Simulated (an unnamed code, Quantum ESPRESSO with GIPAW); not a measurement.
# CH4N2O: relaxing the structure ahead of an NMR calculation, part 2 of 2

Aim: relax the atoms of CH4N2O and see how far that moves its NMR shieldings.

DFT, PBEsol, plane-wave PAW, default files, scalar-relativistic, relaxation.

So far. Step 2 (A first single point): Forces of up to 1.09 eV/Å remain, so this geometry is not at rest at this level. At 3.8 GPa the cell is away from the equilibrium volume of this level: left free, it would expand.

## (3) Relaxation

The free atoms are relaxed at fixed cell.

Contents of input.yaml:

```yaml
crystal:
  lattice:
    - [5.578, 0.0, 0.0]
    - [0.0, 5.578, 0.0]
    - [0.0, 0.0, 4.686]
  atoms:
    - { symbol: O, position: [0.5, 0.0, 0.40366] }
    - { symbol: O, position: [0.0, 0.5, 0.59634] }
    - { symbol: "N", position: [0.35501, 0.14499, 0.8216] }
    - { symbol: "N", position: [0.85501, 0.35501, 0.1784] }
    - { symbol: "N", position: [0.64499, 0.85501, 0.8216] }
    - { symbol: "N", position: [0.14499, 0.64499, 0.1784] }
    - { symbol: C, position: [0.5, 0.0, 0.67203] }
    - { symbol: C, position: [0.0, 0.5, 0.32797] }
    - { symbol: H, position: [0.3569, 0.1431, 0.0348] }
    - { symbol: H, position: [0.8569, 0.3569, 0.9652] }
    - { symbol: H, position: [0.6431, 0.8569, 0.0348] }
    - { symbol: H, position: [0.1431, 0.6431, 0.9652] }
    - { symbol: H, position: [0.2443, 0.2557, 0.7159] }
    - { symbol: H, position: [0.7443, 0.2443, 0.2841] }
    - { symbol: H, position: [0.7557, 0.7443, 0.7159] }
    - { symbol: H, position: [0.2557, 0.7557, 0.2841] }
kpoints:
  mp_grid: { grid: [3, 3, 4] }
scf:
  occupations: { method: fixed }
hamiltonian:
  xc: pbesol
relax:
  f_tol: 0.015
  max_steps: 80
output:
  forces: true
```

Command:

```sh
$ dft run input.yaml --threads 4 --pin off --max-ram 8192MiB --backend cpu --events-out ev --progress --plain --runs-dir out
```

Numbers of over 12 decimals in the logs are rounded to 6 here.

Output:

```text
[...]
Crystal: 16 atoms, lattice volume = 145.801 Å³
Basis set: ecut = 420 eV, 2867 PW (Γ), exchange–correlation on 80×80×64 points (8 copies of the dense FFT grid, shifted against one another)
Bands: 40, of which v1, the nominal top of the filled ones, is band 24 counted from 1 (23 counted from 0)
Symmetry: 8 space group operations
[...]
k-points: 9 of 36 (time reversal used)
[...]
SCF iter   1: F=—  HF=-3258.380780 eV  |F-HF|=—  |Δ(HF+E_count)|=         —  Δρ=6.47e-3  dr2=4.92e-2  ethr=1.77e-3  ⟨swp⟩=4.9  Hψ=1323  notcnv=0  defer=124
[...]
SCF iter   6: F=-3258.368818 eV  HF=-3258.368815 eV  |F-HF|=2.78e-6  |Δ(HF+E_count)|=   1.16e-5  Δρ=3.90e-5  dr2=2.39e-6  ethr=1.17e-8  ⟨swp⟩=5.0  Hψ=1036  notcnv=0
SCF 1 converged in 6 iterations: F = -3258.368818 eV  dr2 = 2.39e-6
[...]
relax step   1: F+E_penalty+E_count = -3258.36881781 eV  Δ(F+E_penalty+E_count) = +0.000e0 eV  max|allowed force component| = 1.087e0 eV/Å  Δτ_max = 0.0000 Å  (6 SCF iters, dr2 threshold 5.63e-6 eV, accepted)
[...]
relax step   2: F+E_penalty+E_count = -3258.46575495 eV  Δ(F+E_penalty+E_count) = -9.694e-2 eV  max|allowed force component| = 3.441e-1 eV/Å  Δτ_max = 0.0215 Å  (5 SCF iters, dr2 threshold 7.39e-5 eV, accepted)
[...]
relax step   3: F+E_penalty+E_count = -3258.48098197 eV  Δ(F+E_penalty+E_count) = -1.523e-2 eV  max|allowed force component| = 1.664e-1 eV/Å  Δτ_max = 0.0125 Å  (4 SCF iters, dr2 threshold 7.40e-6 eV, accepted)
[...]
relax step   4: F+E_penalty+E_count = -3258.48233714 eV  Δ(F+E_penalty+E_count) = -1.355e-3 eV  max|allowed force component| = 7.941e-2 eV/Å  Δτ_max = 0.0107 Å  (5 SCF iters, dr2 threshold 2.77e-6 eV, accepted)
[...]
relax step   5: F+E_penalty+E_count = -3258.48280081 eV  Δ(F+E_penalty+E_count) = -4.637e-4 eV  max|allowed force component| = 2.505e-2 eV/Å  Δτ_max = 0.0061 Å  (4 SCF iters, dr2 threshold 1.44e-6 eV, accepted)
[...]
relax step   6: F+E_penalty+E_count = -3258.48284100 eV  Δ(F+E_penalty+E_count) = -4.019e-5 eV  max|allowed force component| = 2.055e-2 eV/Å  Δτ_max = 0.0032 Å  (5 SCF iters, accepted)
[...]
relax step   7: F+E_penalty+E_count = -3258.48285335 eV  Δ(F+E_penalty+E_count) = -1.235e-5 eV  max|allowed force component| = 1.346e-3 eV/Å  Δτ_max = 0.0008 Å  (4 SCF iters, accepted)
SCF converged after 4 iterations
Free energy (F): -3258.482853 eV
[...]
Internal energy: -3258.482853 eV  (E = F + TS)
E sigma→0 (E₀):  -3258.482853 eV
Fermi energy:    0.160445 eV
[...]
--- Forces (eV/Å), atoms counted from 1 ---
  atom   1  O      0.00000000     0.00000000     0.00111463
  atom   2  O      0.00000000    -0.00000000    -0.00111463
  atom   3  N      0.00134559    -0.00134559     0.00111603
  atom   4  N      0.00134559     0.00134559    -0.00111603
  atom   5  N     -0.00134559     0.00134559     0.00111603
  atom   6  N     -0.00134559    -0.00134559    -0.00111603
  atom   7  C     -0.00000000    -0.00000000    -0.00086339
  atom   8  C     -0.00000000     0.00000000     0.00086339
  atom   9  H     -0.00032158     0.00032158    -0.00092245
  atom  10  H     -0.00032158    -0.00032158     0.00092245
  atom  11  H      0.00032158    -0.00032158    -0.00092245
  atom  12  H      0.00032158     0.00032158     0.00092245
  atom  13  H     -0.00025502     0.00025502    -0.00031488
  atom  14  H     -0.00025502    -0.00025502     0.00031488
  atom  15  H      0.00025502    -0.00025502    -0.00031488
  atom  16  H      0.00025502     0.00025502     0.00031488
  max |Σ_I F_I| component: 1.25e-17 eV/Å
--- Relaxed structure (7 steps of the walk, 7 accepted, 0 SCFs on fresh bases) ---
  F+E_penalty+E_count = -3258.48285335 eV   max|allowed force component| = 1.346e-3 eV/Å
  atoms:
    - { symbol: O, position: [0.5, 0, 0.394395] }
    - { symbol: O, position: [0, 0.5, 0.605605] }
    - { symbol: N, position: [0.354635, 0.145365, 0.816047] }
    - { symbol: N, position: [0.854635, 0.354635, 0.183953] }
    - { symbol: N, position: [0.645365, 0.854635, 0.816047] }
    - { symbol: N, position: [0.145365, 0.645365, 0.183953] }
    - { symbol: C, position: [0.5, 0, 0.665873] }
    - { symbol: C, position: [0, 0.5, 0.334127] }
    - { symbol: H, position: [0.358438, 0.141562, 0.034705] }
    - { symbol: H, position: [0.858438, 0.358438, 0.965295] }
    - { symbol: H, position: [0.641562, 0.858438, 0.034705] }
    - { symbol: H, position: [0.141562, 0.641562, 0.965295] }
    - { symbol: H, position: [0.239607, 0.260393, 0.713661] }
    - { symbol: H, position: [0.739607, 0.239607, 0.286339] }
    - { symbol: H, position: [0.760393, 0.739607, 0.713661] }
    - { symbol: H, position: [0.260393, 0.760393, 0.286339] }
```

Run time: 5.8 s. Hardware: 4 threads of Arm Neoverse V1, shared host; peak memory 0.41 GiB.

Relaxation path:

```tsv
step	energy less that of the first step (eV)	largest force component (eV/Å)
1	0.0000	1.0873
2	-0.0969	0.3441
3	-0.1122	0.1664
4	-0.1135	0.0794
5	-0.1140	0.0251
6	-0.1140	0.0205
7	-0.1140	0.0013
```

The run keeps the 8 symmetry operations that it works with, so distortions that break them were not tested.

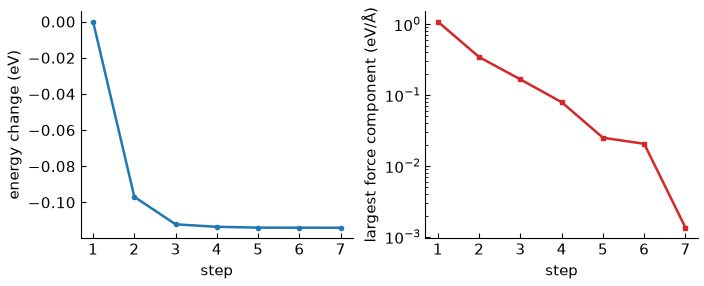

Energy and largest force along the relaxation.

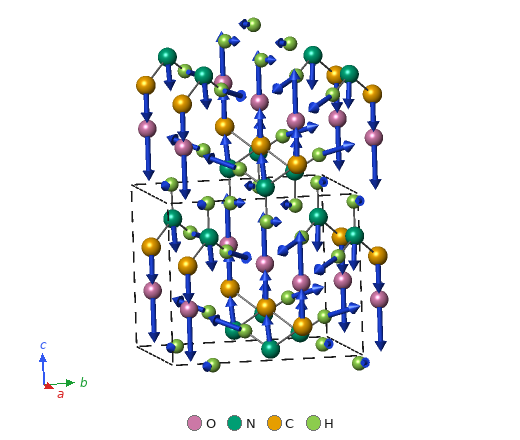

Displacements in the relaxation, exaggerated; the longest in the cell stands for 0.04 Å. Bonds to atoms that aren't drawn are left out. 2×1×2 cells are drawn. Some periodic images of atoms are drawn too.

The atoms that moved most (Å):

```tsv
atom	dx	dy	dz	length
O2	0.000	0.000	0.043	0.043
O1	0.000	0.000	-0.043	0.043
H13	-0.026	0.026	-0.010	0.038
H16	0.026	0.026	0.010	0.038
H14	-0.026	-0.026	0.010	0.038
H15	0.026	-0.026	-0.010	0.038
C7	0.000	0.000	-0.029	0.029
C8	0.000	0.000	0.029	0.029
```

Final coordinates:

```xyz
16
Lattice="5.5780 0.0000 0.0000 0.0000 5.5780 0.0000 0.0000 0.0000 4.6860" Properties=species:S:1:pos:R:3 pbc="T T T"
O     2.7890    0.0000    1.8481
O     0.0000    2.7890    2.8379
N     1.9782    0.8108    3.8240
N     4.7672    1.9782    0.8620
N     3.5998    4.7672    3.8240
N     0.8108    3.5998    0.8620
C     2.7890    0.0000    3.1203
C     0.0000    2.7890    1.5657
H     1.9994    0.7896    0.1626
H     4.7884    1.9994    4.5234
H     3.5786    4.7884    0.1626
H     0.7896    3.5786    4.5234
H     1.3365    1.4525    3.3442
H     4.1255    1.3365    1.3418
H     4.2415    4.1255    3.3442
H     1.4525    4.2415    1.3418
```

The relaxation ends 7.1 meV an atom lower, with a largest force component of 0.0013 eV/Å.

## (4) Shieldings on the relaxed structure

The current that a uniform magnetic field induces gives the shielding at each nucleus.

pw.x and gipaw.x (a patched development version of Quantum ESPRESSO), PBEsol, 55 Ry, mesh 3×3×3.

Contents of nmr.in:

```
&inputgipaw
  job = 'nmr'
  prefix = 'x'
  tmp_dir = './tmp/'
  restart_mode = 'from_scratch'
  verbosity = 'low'
  q_gipaw = 0.01
  spline_ps = .true.
  conv_threshold = 1.0d-14
  use_nmr_macroscopic_shape = .false.
  pawproj(1) = .true.
  pawproj(2) = .true.
  pawproj(3) = .true.
  pawproj(4) = .true.
/
```

Command:

```sh
$ mpirun -np 4 gipaw.x -in nmr.in > nmr.out
```

Output:

```text
[a note of our patched build left out]

     Parallelizing q-star over 1 images

     IMPORTANT: XC functional enforced from input :
     Exchange-correlation= PBESOL
                           (   1   4  10   8   0   0   0)
     Any further DFT definition will be discarded
     Please, verify this is what you really want

     In N.pbesol-n-kjpaw_psl.1.0.0-gipaw.UPF the largest augmentation function (projectors 1 and 4, L = 1) is 9.4 times
     as large as its charge; the limit is 4.5
     Functions over the limit replaced by smooth ones with the moment of the charge, as in the saved run: 2

     Check: negative core charge=   -0.000007
     scalapack distributed-memory algorithm (size of sub-group:  2*  2 procs)
[...]
projs nearly linearly dependent: l=0  n1,n2= 1, 2  s=  0.99970544
[...]
alpha_pv=     40.6310 eV

     spline_ps is .false., expect some extrapolation errors

     q-space interpolation up to    66.00 Rydberg

     GIPAW job: nmr
     NMR macroscopic correction: no
[...]
Atom  7  C   pos: (  0.500000  0.000000  0.559391)  Total sigma:           6.24
[...]
C       7    anisotropy:    110.67    eta:    0.4040
[...]
Atom  8  C   pos: (  0.000000  0.500000  0.280695)  Total sigma:           6.24
[...]
Atom  9  H   pos: (  0.358438  0.141562  0.029155)  Total sigma:          16.94
[...]
H       9    anisotropy:     13.25    eta:    0.6690
[...]
Atom 10  H   pos: (  0.858438  0.358438  0.810931)  Total sigma:          16.94
[...]
Atom 11  H   pos: (  0.641562  0.858438  0.029155)  Total sigma:          16.94
[...]
Atom 12  H   pos: (  0.141562  0.641562  0.810931)  Total sigma:          16.94
[...]
Atom 13  H   pos: (  0.239607  0.260393  0.599537)  Total sigma:          17.22
[...]
H      13    anisotropy:     19.30    eta:    0.0980
[...]
Atom 14  H   pos: (  0.739607  0.239607  0.240549)  Total sigma:          17.22
[...]
Atom 15  H   pos: (  0.760393  0.739607  0.599537)  Total sigma:          17.22
[...]
Atom 16  H   pos: (  0.260393  0.760393  0.240549)  Total sigma:          17.22
[...]
```

Hardware: 4 MPI ranks.

Before and after:

```tsv
site	atom no.	mean bond before (Å)	after (Å)	σ_iso before (ppm)	after (ppm)
O	1	1.258	1.272	75.1	73.1
N	3	1.115	1.132	146.1	139.2
C	7	1.313	1.321	8.6	6.2
H(1)	9	0.999	1.025	17.92	16.94
H(2)	13	1.004	1.026	18.28	17.22
```

## (5) Summary of results

```yaml
sigma_iso_of_o: 73.1 ppm
sigma_iso_of_n: 139.2 ppm
sigma_iso_of_c: 6.2 ppm
sigma_iso_of_h_1: 16.94 ppm
sigma_iso_of_h_2: 17.22 ppm
```

The largest change of shielding is -6.9 ppm, on N. The largest move of an atom is 0.043 Å in the cell's frame. Hydrogen's values are less sure: spans of ¹H carry errors of some ppm on PAW files, the bulk susceptibility matters on its narrow scale, and it is treated as a fixed classical nucleus at 0 K. In PBE checks against another PAW code, field gradients made this way came out 2 to 6 % larger on O (three silicas and corundum) and 10 % smaller on Al (corundum alone). This build of gipaw.x prints that it is not audited and that its numbers are no references by themselves. The session's other runs are not shown; 0 of its 15 runs failed.

[Banner, clock, file and message-heading lines were taken out of the pw.x and gipaw.x logs.]

[Logs are printed without paths, hosts, clocks, repeated set-up lines and the standing remarks that a program may print on its own settings, such as how far it seeks lower states.]

[Hosts, paths, dates, database ids (printed as entryN), source tags and the programs' standing remarks are cut or masked in the printed files.]

[This study's Quantum ESPRESSO runs used a patched development version (8.0dev).]
